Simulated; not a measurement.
# Charge state −1 of V_Cs in CsGeCl3 (R3m)

Wanted: the geometry of V_Cs at charge −1 in CsGeCl3 (R3m), and the states that it brings. We take a cell of 40 host atoms with 1 Cs taken out.

Program: an electronic-structure code. Level of theory: plane-wave PAW DFT, PBEsol; relaxation and single points of a defect supercell at fixed charge in a uniform background. Results are calculated unless marked as measured.

### 1. The starting structure

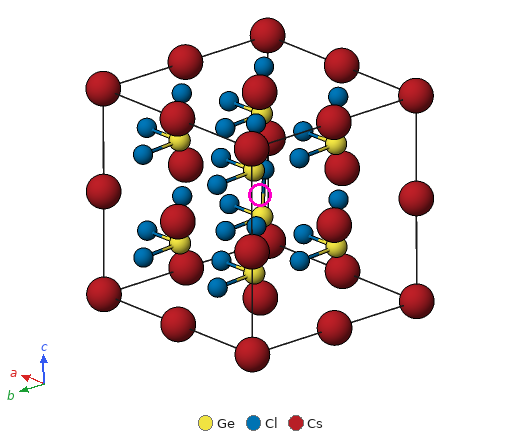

The cell as given, from a free direction (germanium yellow, chlorine blue, caesium red). A ring marks the centre wherever it is empty. Some periodic images of atoms are drawn too.

The cell holds 39 atoms: 8 Ge, 24 Cl and 7 Cs. Its edges and angles: a = 10.572 Å, b = 10.572 Å, c = 10.572 Å, α = 89.7°, β = 89.7°, γ = 89.7°. It derives from CsGeCl3 (space group R3m). Nearest the centre at fractional (0.498, 0.498, 0.498): Cl9 at 3.73 Å, Cl8 at 3.73 Å, Cl22 at 3.73 Å, Cl12 at 3.73 Å, Cl23 at 3.73 Å, Cl14 at 3.73 Å, Cl32 at 3.73 Å, Cl19 at 3.73 Å. The cell carries charge −1.

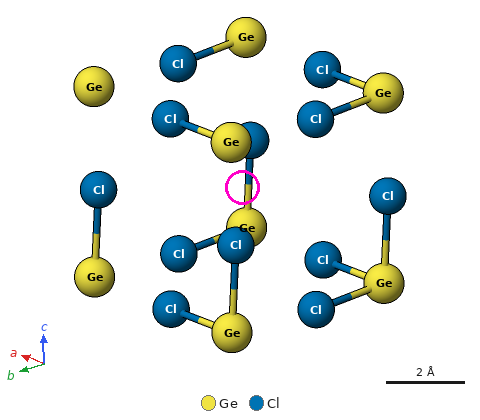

The atoms within 5 Å of the centre. A ring marks the centre wherever it is empty. Bonds to atoms that aren't drawn are left out.

As a file:

```xyz
39
Lattice="7.4566 4.3051 6.1350 -7.4566 4.3051 6.1350 0.0000 -8.6102 6.1350" Properties=species:S:1:pos:R:3 pbc="T T T"
Ge    0.0000    0.0000    4.6722
Cl    0.0000   -2.0391    5.9905
Cl   -1.7659    1.0195    5.9905
Cl    1.7659    1.0195    5.9905
Cs    0.0000   -4.3051   12.2275
Ge    0.0000   -4.3051    7.7397
Cl    0.0000   -6.3442    9.0580
Cl   -1.7659   -3.2856    9.0580
Cl    1.7659   -3.2856    9.0580
Cs   -3.7283    2.1525   12.2275
Ge   -3.7283    2.1525    7.7397
Cl   -3.7283    0.1135    9.0580
Cl   -5.4942    3.1721    9.0580
Cl   -1.9624    3.1721    9.0580
Cs   -3.7283   -2.1525   15.2950
Ge   -3.7283   -2.1525   10.8071
Cl   -3.7283   -4.1916   12.1254
Cl   -5.4942   -1.1330   12.1254
Cl   -1.9624   -1.1330   12.1254
Cs    3.7283    2.1525   12.2275
Ge    3.7283    2.1525    7.7397
Cl    3.7283    0.1135    9.0580
Cl    1.9624    3.1721    9.0580
Cl    5.4942    3.1721    9.0580
Cs    3.7283   -2.1525   15.2950
Ge    3.7283   -2.1525   10.8071
Cl    3.7283   -4.1916   12.1254
Cl    1.9624   -1.1330   12.1254
Cl    5.4942   -1.1330   12.1254
Cs    0.0000    4.3051   15.2950
Ge    0.0000    4.3051   10.8071
Cl    0.0000    2.2660   12.1254
Cl   -1.7659    5.3246   12.1254
Cl    1.7659    5.3246   12.1254
Cs    0.0000    0.0000   18.3625
Ge    0.0000    0.0000   13.8746
Cl    0.0000   -2.0391   15.1929
Cl   -1.7659    1.0195   15.1929
Cl    1.7659    1.0195   15.1929
```

Known beforehand: the electronic dielectric constant, (5.05, 5.05, 4.92), and the static one, (20.45, 20.45, 16.14), computed on the host (DFPT, PBEsol).

The cell's shortest repeat is 10.6 Å.

### 2. Geometry, PBEsol

Each atom starts 0.05 Å or so off its site in a random direction: a symmetric start keeps its symmetry, and would miss off-centre moves and Jahn–Teller distortions. Forces are taken at one point at (¼, ¼, ¼). The cell holds 1 electron more than the neutral one, with a uniform background that keeps it neutral on the whole.

qm1.relax/input.yaml

```yaml
crystal:
  lattice:
    - [3.72831768, 2.15254522, 3.06748203]
    - [-3.72831768, 2.15254522, 3.06748203]
    - [0.0, -4.30509043, 3.06748203]
  atoms:
    - { symbol: Cs, position: [0.99539205, 0.99539205, 0.99539205] }
    - { symbol: Ge, position: [0.50771041, 0.50771041, 0.50771041] }
    - { symbol: Cl, position: [0.4930849, 0.4930849, 0.96672776] }
    - { symbol: Cl, position: [0.4930849, 0.96672776, 0.4930849] }
    - { symbol: Cl, position: [0.96672776, 0.4930849, 0.4930849] }
  supercell: [2, 2, 2]
  defects: [{ vacancy: 0 }]
total_charge: -1
basis:
  ecutwfc: 420
  xc_grid: 2
hamiltonian:
  xc: pbesol
kpoints:
  mp_grid: { grid: [1, 1, 1], shift: [0.25, 0.25, 0.25] }
scf:
  occupations: { method: fixed }
  max_iter: 60
output:
  forces: true
  charged_corrections:
    epsilon: [5.05, 5.05, 4.92]
    static_epsilon: [20.45, 20.45, 16.14]
relax:
  f_tol: 0.02
  max_steps: 80
  random_displacement: { amplitude: 0.05, seed: 3120 }
checkpoint:
  write: "../qm1.relax.run"
  compress: false
  write_wavefunctions: true
  write_every: 100000
```

On the command line:

```console
$ dft run input.yaml --threads 4 --pin off --max-ram 6594MiB --backend cpu --events-out ev --progress --plain --runs-dir out
```

Numbers of over 12 decimals in the logs are rounded to 6 here.

What it wrote:

```text
[... repeated set-up lines and file paths are left out, and long positions are rounded to six places ...]
Engine: dft, aarch64-unknown-linux-gnu
Pseudopotentials: kind: paw
Pseudopotential: Ge, paw, valence charge 14, recommended cutoff 420 eV (normal), Ge.paw
Pseudopotential: Cl, paw, valence charge 7, recommended cutoff 420 eV (normal), Cl.paw
Pseudopotential: Cs, paw, valence charge 9, recommended cutoff 420 eV (normal), Cs.paw
Functional definition: PBEsol
  exchange = pbesol_x
  correlation = pbesol_c
Crystal: 39 atoms, lattice volume = 1181.649 Å³
Basis set: ecut = 420 eV, 23073 PW (Γ), exchange–correlation on 144×144×144 points (8 copies of the dense FFT grid, shifted against one another)
Bands: 211, of which v1, the nominal top of the filled ones, is band 172 counted from 1 (171 counted from 0)
Symmetry: 1 space group operations
k-points: 1
Non-local potential: Ge, projectors of the file, l = 0: 2, l = 1: 2, l = 2: 3, l = 3: 1
Non-local potential: Cl, projectors of the file, l = 0: 2, l = 1: 2, l = 2: 2
Non-local potential: Cs, projectors of the file, l = 0: 3, l = 1: 2, l = 2: 2, l = 3: 2
PAW form: soft (Blöchl's): semilocal exchange-correlation on the pseudo side does not see the compensation charge
PAW frozen core: Ge, regenerated for the run's functional, and the local potential with it (the file was generated under x = pbe(κ = 0.804, μ = 0.219515), c = pbe(β = 0.066725))
PAW frozen core: Cl, regenerated for the run's functional, and the local potential with it (the file was generated under x = pbe(κ = 0.804, μ = 0.219515), c = pbe(β = 0.066725))
PAW frozen core: Cs, regenerated for the run's functional, and the local potential with it (the file was generated under x = pbe(κ = 0.804, μ = 0.219515), c = pbe(β = 0.066725))
PAW one-centre angular grid: Ge, 590 points (default); XC on 64 Gauss nodes
PAW one-centre angular grid: Cl, 110 points (default); XC on 64 Gauss nodes
PAW one-centre angular grid: Cs, 194 points (default); XC on 64 Gauss nodes
Initial density: superposition of atomic densities (neutral atoms scaled as one to the charged cell's electrons: chi_scale 0, normalization atom), corrected by the library's trained network
Initial wavefunctions: pseudopotential atomic-orbital guess
Functional: x = pbesol(κ = 0.804, μ = 0.123457), c = pbesol(β = 0.046)
SCF iter   1: F=—  HF=-98634.787564 eV  |F-HF|=—  |Δ(HF+E_count)|=         —  Δρ=6.49e-3  dr2=4.94e-1  ethr=1.77e-3  ⟨swp⟩=5.0  Hψ=724  notcnv=0  defer=37
preconditioner: auto → Resta (q_TF=auto, 2.221 Å⁻¹)  ε∞=3.4  [insulator: Δε(μ)=2.817 eV  Ē_g=10.962 eV  n_scr=214 (ndim 8)  ℏωp=17.1 eV  f_vac=0.071  ε∞_Penn≈3.4]
SCF iter   2: F=—  HF=-98634.570327 eV  |F-HF|=—  |Δ(HF+E_count)|=   2.17e-1  Δρ=2.44e-3  dr2=7.62e-2  ethr=1.44e-4  ⟨swp⟩=2.0  Hψ=404  notcnv=0  defer=37
SCF iter   3: F=—  HF=-98634.547625 eV  |F-HF|=—  |Δ(HF+E_count)|=   2.27e-2  Δρ=7.28e-4  dr2=7.44e-3  ethr=2.22e-5  ⟨swp⟩=3.0  Hψ=355  notcnv=0  defer=37
SCF iter   4: F=—  HF=-98634.549003 eV  |F-HF|=—  |Δ(HF+E_count)|=   1.38e-3  Δρ=2.05e-4  dr2=6.62e-4  ethr=2.16e-6  ⟨swp⟩=2.0  Hψ=355  notcnv=0  defer=37
SCF iter   5: F=—  HF=-98634.549697 eV  |F-HF|=—  |Δ(HF+E_count)|=   6.94e-4  Δρ=7.03e-5  dr2=1.01e-4  ethr=1.92e-7  ⟨swp⟩=2.0  Hψ=353  notcnv=0  defer=37
SCF iter   6: F=—  HF=-98634.549811 eV  |F-HF|=—  |Δ(HF+E_count)|=   1.14e-4  Δρ=1.79e-5  dr2=9.97e-6  ethr=2.93e-8  ⟨swp⟩=2.0  Hψ=353  notcnv=0  defer=37
SCF iter   7: F=-98634.549791 eV  HF=-98634.549794 eV  |F-HF|=3.33e-6  |Δ(HF+E_count)|=   1.75e-5  Δρ=7.95e-6  dr2=1.81e-6  ethr=2.90e-9  ⟨swp⟩=4.0  Hψ=620  notcnv=0
SCF 1 converged in 7 iterations: F = -98634.549791 eV  dr2 = 1.81e-6
  greatest PAW one-centre occupation: 0.999 electrons in one spin orbital (limit 2), on the Ge atom at site 25 (counted from 0), in its partial waves of l = 2
relax step   1: F+E_penalty+E_count = -98634.54979062 eV  Δ(F+E_penalty+E_count) = +0.000e0 eV  max|allowed force component| = 5.526e-1 eV/Å  Δτ_max = 0.0000 Å  (7 SCF iters, dr2 threshold 1.00e-5 eV, accepted)
[... the SCF cycles and remarks between the steps are left out from here to the last step ...]
relax step   2: F+E_penalty+E_count = -98634.74043450 eV  Δ(F+E_penalty+E_count) = -1.906e-1 eV  max|allowed force component| = 1.699e-1 eV/Å  Δτ_max = 0.1249 Å  (6 SCF iters, dr2 threshold 1.91e-5 eV, accepted)
relax step   3: F+E_penalty+E_count = -98634.78819761 eV  Δ(F+E_penalty+E_count) = -4.776e-2 eV  max|allowed force component| = 2.982e-2 eV/Å  Δτ_max = 0.0680 Å  (6 SCF iters, dr2 threshold 1.81e-6 eV, accepted)
SCF iter   1: F=—  HF=-98634.789407 eV  |F-HF|=—  |Δ(HF+E_count)|=         —  Δρ=4.18e-4  dr2=3.07e-3  ethr=6.78e-6  ⟨swp⟩=5.0  Hψ=424  notcnv=0  defer=37
SCF iter   2: F=—  HF=-98634.788636 eV  |F-HF|=—  |Δ(HF+E_count)|=   7.71e-4  Δρ=1.88e-4  dr2=5.42e-4  ethr=8.93e-7  ⟨swp⟩=3.0  Hψ=425  notcnv=0  defer=37
SCF iter   3: F=—  HF=-98634.788491 eV  |F-HF|=—  |Δ(HF+E_count)|=   1.45e-4  Δρ=3.84e-5  dr2=2.72e-5  ethr=1.57e-7  ⟨swp⟩=2.0  Hψ=343  notcnv=0  defer=33
SCF iter   4: F=—  HF=-98634.789128 eV  |F-HF|=—  |Δ(HF+E_count)|=   6.38e-4  Δρ=1.12e-5  dr2=2.63e-6  ethr=7.91e-9  ⟨swp⟩=2.0  Hψ=344  notcnv=0  defer=30
SCF iter   5: F=—  HF=-98634.789129 eV  |F-HF|=—  |Δ(HF+E_count)|=   5.07e-7  Δρ=4.05e-6  dr2=2.49e-7  ethr=7.63e-10  ⟨swp⟩=2.0  Hψ=349  notcnv=0  defer=30
SCF iter   6: F=-98634.789129 eV  HF=-98634.789129 eV  |F-HF|=2.81e-8  |Δ(HF+E_count)|=   1.56e-7  Δρ=1.60e-6  dr2=3.10e-8  ethr=2.91e-11  ⟨swp⟩=4.0  Hψ=723  notcnv=0
SCF 4 converged in 6 iterations: F = -98634.789129 eV  dr2 = 3.10e-8
relax step   4: F+E_penalty+E_count = -98634.78912909 eV  Δ(F+E_penalty+E_count) = -9.315e-4 eV  max|allowed force component| = 3.911e-3 eV/Å  Δτ_max = 0.0137 Å  (6 SCF iters, accepted)
NSCF: frozen V_eff on 1 k-points
the band table was solved once a step of the walk had ended and its energy, with any forces and stress, was formed, with the checks that follow a solve (1036 applications of the Hamiltonian). They found nothing against the state; [...]
SCF converged after 6 iterations
Free energy (F): -98634.789129 eV
Harris-Foulkes:  -98634.789129 eV  (|F-HF|=2.81e-8)
Internal energy: -98634.789129 eV  (E = F + TS)
E sigma→0 (E₀):  -98634.789129 eV
Fermi energy:    3.519451 eV
--- Per-component energies (eV) ---
  E_band       = -2502.667988
  E_kinetic    = 5734.470002
  E_local      = -32918.268469  (includes V_loc(G=0)·N_el)
  E_nonlocal   = 4231.076664
  E_hartree    = 13631.053160
  E_xc         = -4357.398851
  E_vxc        = -4318.213537  (∫ρ·V_xc dr)
  E_paw        = -66066.359212  (= ΣΔE_a)
  E_vpaw       = -2493.848824  (= ΣTr[D̂ρ^β])
  E_aug_tail   = 0.004689  (compensation charges beyond the density's cutoff)
  E_ewald      = -18899.602092
  E_core_change = 10.234981  (= ΣΔE_core)
  E_smearing   = -0.000000  (= −TS)
  E_closure    = -0.000000  (closes the sum)
  E_deformation_potential = -10.322776  (in the stress; not in F)
  Σ components = -98634.789129   (vs F -98634.789129, Δ=0.00e0)
--- Forces (eV/Å), atoms counted from 1 ---
  atom   1  Ge     0.00095674    -0.00021151    -0.00391104
  atom   2  Cl    -0.00066596    -0.00041811    -0.00061327
  atom   3  Cl     0.00039728     0.00013308    -0.00047916
  atom   4  Cl    -0.00056696    -0.00069460    -0.00012651
  atom   5  Cs     0.00027230    -0.00067954    -0.00043886
  atom   6  Ge     0.00125646    -0.00071642     0.00057126
  atom   7  Cl     0.00057866     0.00096513     0.00078858
  atom   8  Cl     0.00065161    -0.00098828    -0.00029084
  atom   9  Cl     0.00035389     0.00097274    -0.00137744
  atom  10  Cs    -0.00170983     0.00076565    -0.00073712
  atom  11  Ge    -0.00021929     0.00133883    -0.00004789
  atom  12  Cl    -0.00034771     0.00023494     0.00000429
  atom  13  Cl    -0.00021104     0.00029561     0.00012345
  atom  14  Cl    -0.00023123    -0.00025883    -0.00079599
  atom  15  Cs     0.00000786    -0.00056009     0.00159146
  atom  16  Ge     0.00070884    -0.00039691    -0.00111346
  atom  17  Cl     0.00036618    -0.00105082    -0.00017646
  atom  18  Cl    -0.00108020    -0.00033291     0.00014576
  atom  19  Cl    -0.00119271    -0.00046845    -0.00135087
  atom  20  Cs     0.00162924    -0.00029013    -0.00029122
  atom  21  Ge     0.00151060     0.00093020     0.00165362
  atom  22  Cl    -0.00016859     0.00137228    -0.00098009
  atom  23  Cl     0.00096543    -0.00027441    -0.00058515
  atom  24  Cl     0.00006451    -0.00026713    -0.00059262
  atom  25  Cs    -0.00004485     0.00040031     0.00039084
  atom  26  Ge    -0.00216938    -0.00013066    -0.00017765
  atom  27  Cl    -0.00110428    -0.00108114    -0.00009658
  atom  28  Cl     0.00066435    -0.00110441    -0.00146638
  atom  29  Cl    -0.00109230    -0.00003070     0.00084279
  atom  30  Cs     0.00034554     0.00052476     0.00213278
  atom  31  Ge     0.00005340     0.00003123     0.00096637
  atom  32  Cl     0.00057658     0.00159518    -0.00100740
  atom  33  Cl    -0.00099517     0.00003258     0.00070496
  atom  34  Cl     0.00075107     0.00055709     0.00021173
  atom  35  Cs     0.00019717    -0.00040982     0.00284801
  atom  36  Ge    -0.00020340     0.00008495    -0.00209478
  atom  37  Cl    -0.00053162    -0.00086357     0.00227205
  atom  38  Cl    -0.00107943     0.00051753     0.00163184
  atom  39  Cl     0.00132174     0.00048098     0.00187349
  max |Σ_I F_I| component: 1.55e-5 eV/Å
--- Charged-cell corrections in eV (Makov–Payne, q = -1.000 e, ε = [20.450, 20.450, 16.140]) ---
  F (periodic)     = -98634.789129  (uncorrected; the corrections below are reported, never added to it)
  E_corr1          = +0.102366  (monopole, q²α_M/2ε̄L, of the cell on which ε is isotropic)
  F Makov-Payne    = -98634.686763  (F + E_corr1; no measured alignment; for a localised charge, not one spread in a band: unchecked)
  no potential alignment in this run, which stands beside a crystal: run the host's input off dft write-host-input, and read the two finished runs by dft place-levels (neither reads a slab, a wire or a sheet, whose cell leaves a vacuum)
--- Band table (eV) ---
  k-point 0: bands = ["-20.6561", "-20.6561", "-20.6308", "-20.6308", [... 203 left out ...] "9.6418", "9.6503", "9.7559", "9.7573"]
--- Relaxed structure (4 steps of the walk, 4 accepted, 0 SCFs on fresh bases) ---
  F+E_penalty+E_count = -98634.78912909 eV   max|allowed force component| = 3.911e-3 eV/Å
  atoms:
    - { symbol: Ge, position: [0.254859, 0.254552, 0.253381] }
    - { symbol: Cl, position: [0.242779, 0.242104, 0.482191] }
    - { symbol: Cl, position: [0.242474, 0.483405, 0.240893] }
    - { symbol: Cl, position: [0.483728, 0.241956, 0.240535] }
    - { symbol: Cs, position: [0.498115, 0.497768, 0.999741] }
    - { symbol: Ge, position: [0.255773, 0.255511, 0.752977] }
    - { symbol: Cl, position: [0.242097, 0.242202, 0.983012] }
    - { symbol: Cl, position: [0.242715, 0.483729, 0.754602] }
    - { symbol: Cl, position: [0.484030, 0.242943, 0.755154] }
    - { symbol: Cs, position: [0.498202, 1.000822, 0.496688] }
    - { symbol: Ge, position: [0.255694, 0.754124, 0.254300] }
    - { symbol: Cl, position: [0.242931, 0.755648, 0.482499] }
    - { symbol: Cl, position: [0.242434, 0.984184, 0.241168] }
    - { symbol: Cl, position: [0.483933, 0.755846, 0.241448] }
    - { symbol: Cs, position: [0.496163, 0.998463, 0.997226] }
    - { symbol: Ge, position: [0.256356, 0.753416, 0.752193] }
    - { symbol: Cl, position: [0.243122, 0.746956, 0.982545] }
    - { symbol: Cl, position: [0.243476, 0.983771, 0.745479] }
    - { symbol: Cl, position: [0.484085, 0.754877, 0.754006] }
    - { symbol: Cs, position: [1.001168, 0.497810, 0.496506] }
    - { symbol: Ge, position: [0.754343, 0.255342, 0.254272] }
    - { symbol: Cl, position: [0.755719, 0.242392, 0.482517] }
    - { symbol: Cl, position: [0.755842, 0.483581, 0.241529] }
    - { symbol: Cl, position: [0.984488, 0.242366, 0.241434] }
    - { symbol: Cs, position: [0.998867, 0.495850, 0.997513] }
    - { symbol: Ge, position: [0.753896, 0.255791, 0.752159] }
    - { symbol: Cl, position: [0.747681, 0.242709, 0.982537] }
    - { symbol: Cl, position: [0.755977, 0.483533, 0.753837] }
    - { symbol: Cl, position: [0.984193, 0.242296, 0.745160] }
    - { symbol: Cs, position: [0.998751, 0.998417, 0.494592] }
    - { symbol: Ge, position: [0.753576, 0.753266, 0.254761] }
    - { symbol: Cl, position: [0.755274, 0.755159, 0.482507] }
    - { symbol: Cl, position: [0.747163, 0.983616, 0.241433] }
    - { symbol: Cl, position: [0.983965, 0.746629, 0.241699] }
    - { symbol: Cs, position: [0.996598, 0.996219, 0.995042] }
    - { symbol: Ge, position: [0.753023, 0.752510, 0.751467] }
    - { symbol: Cl, position: [0.746953, 0.746281, 0.982022] }
    - { symbol: Cl, position: [0.746728, 0.983067, 0.745506] }
    - { symbol: Cl, position: [0.983568, 0.746760, 0.745335] }
```

Wall time 34 s (4 threads of Arm Neoverse V2, shared host); peak memory 1.6 GiB.

Relaxation path:

| step | energy less that of the first step (eV) | largest force component (eV/Å) |
| --- | --- | --- |
| 1 | 0.0000 | 0.5526 |
| 2 | -0.1906 | 0.1699 |
| 3 | -0.2384 | 0.0298 |
| 4 | -0.2393 | 0.0039 |

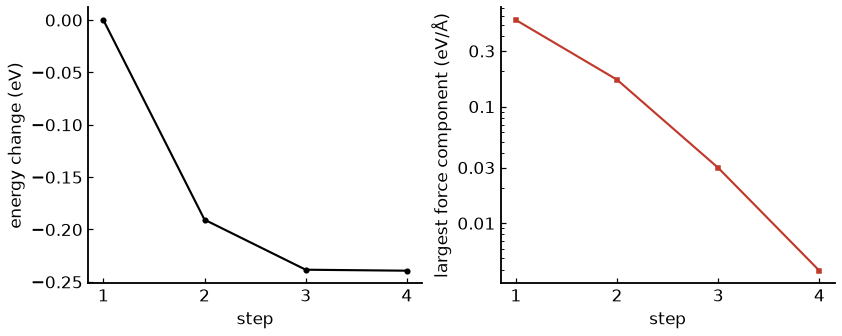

Energy and largest force along the relaxation.

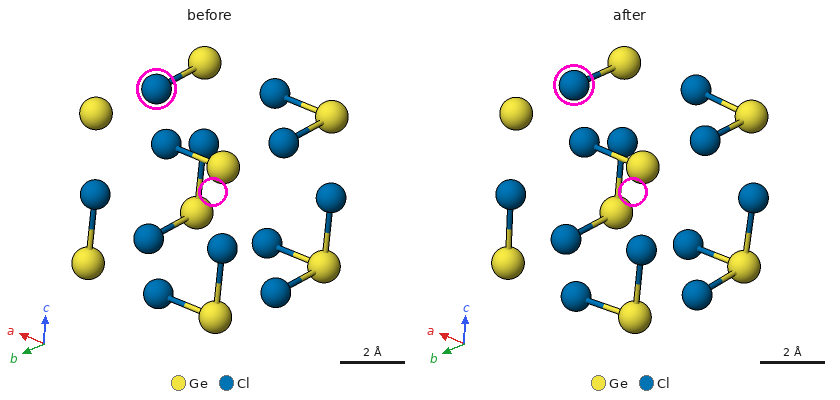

Before and after: the atoms that start within 5 Å of the centre. Cl28, which moves most, is ringed if it is among them. A ring with no atom in it marks the empty centre. Bonds to atoms that aren't drawn are left out.

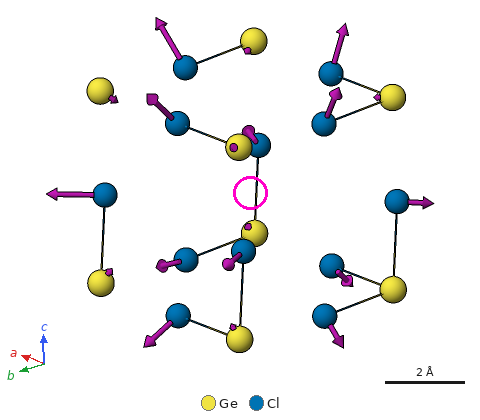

Displacements in the relaxation from the typed sites near the centre, exaggerated, the mean shift taken out; the longest in the cell stands for 0.13 Å. A ring marks the centre wherever it is empty. Bonds to atoms that aren't drawn are left out.

The atoms that moved most (Å, from the sites as typed, ahead of the random displacement, the mean shift of all atoms taken out):

| atom | dx | dy | dz | length |
| --- | --- | --- | --- | --- |
| Cl28 | 0.066 | -0.033 | 0.104 | 0.127 |
| Cl32 | -0.002 | 0.071 | 0.101 | 0.124 |
| Cl19 | -0.060 | -0.037 | 0.101 | 0.123 |
| Cl9 | 0.029 | -0.098 | 0.035 | 0.108 |
| Cl8 | -0.034 | -0.096 | 0.028 | 0.105 |
| Cl14 | -0.068 | 0.075 | 0.029 | 0.105 |
| Cl12 | -0.098 | 0.020 | 0.028 | 0.104 |
| Cl22 | 0.097 | 0.018 | 0.026 | 0.101 |

Final coordinates:

```xyz
39
Lattice="7.4566 4.3051 6.1350 -7.4566 4.3051 6.1350 0.0000 -8.6102 6.1350" Properties=species:S:1:pos:R:3 pbc="T T T"
Ge    0.0023    0.0114    4.6797
Cl    0.0050   -2.0643    5.9330
Cl   -1.7965    1.0508    5.9311
Cl    1.8028    1.0531    5.9277
Cs    0.0026   -4.3206   12.2431
Ge    0.0020   -4.2821    7.7562
Cl   -0.0008   -6.3790    9.0019
Cl   -1.7972   -3.3698    9.0862
Cl    1.7977   -3.3723    9.0928
Cs   -3.7479    2.1769   12.2436
Ge   -3.7166    2.1578    7.7553
Cl   -3.8231    0.1446    9.0864
Cl   -5.5310    3.2042    9.0048
Cl   -2.0276    3.2585    9.0873
Cs   -3.7455   -2.1518   15.2874
Ge   -3.7064   -2.1294   10.8096
Cl   -3.7569   -4.1975   12.1020
Cl   -5.5201   -1.1353   12.1026
Cl   -2.0192   -1.1583   12.2268
Cs    3.7534    2.1782   12.2422
Ge    3.7209    2.1575    7.7543
Cl    3.8277    0.1424    9.0836
Cl    2.0301    3.2562    9.0856
Cl    5.5337    3.2029    9.0079
Cs    3.7508   -2.1539   15.2897
Ge    3.7142   -2.1294   10.8089
Cl    3.7654   -4.1961   12.1038
Cl    2.0315   -1.1545   12.2291
Cl    5.5321   -1.1358   12.0960
Cs    0.0025    4.3395   15.2869
Ge    0.0023    4.2936   10.8074
Cl    0.0009    2.3481   12.2266
Cl   -1.7631    5.3724   12.0994
Cl    1.7697    5.3693   12.0999
Cs    0.0028    0.0118   18.3304
Ge    0.0038    0.0112   13.8466
Cl    0.0050   -2.0269   15.1856
Cl   -1.7623    1.0280   15.1859
Cl    1.7658    1.0318   15.1881
```

The largest force component ends at 0.0039 eV/Å, within the tolerance of 0.02 eV/Å. The energy fell by 0.24 eV, counted from the randomly displaced start.

Neighbours of the ideal centre at the end:

| atom | distance (Å) |
| --- | --- |
| Cl8 | 3.820 |
| Cl9 | 3.822 |
| Cl12 | 3.827 |
| Cl2 | 3.831 |
| Cl22 | 3.831 |
| Cl23 | 3.838 |
| Cl14 | 3.838 |
| Cl3 | 3.842 |
| Cl4 | 3.848 |
| Cl19 | 3.850 |
| Cl28 | 3.857 |
| Cl32 | 3.862 |

[end of part 1 of 2]

[Logs are printed without paths, hosts, clocks, repeated set-up lines and the standing remarks that a program may print on its own settings, such as how far it seeks lower states.]

[Hosts, paths, dates, database ids (printed as entryN), source tags and the programs' standing remarks are cut or masked in the printed files.]

[A defect's name tells the site on which it was built; relaxed atoms can leave that site.]

[For some hosts the program warned that the k-mesh of the response run may be too coarse for force constants and the static dielectric constant; such warnings are not shown here.]
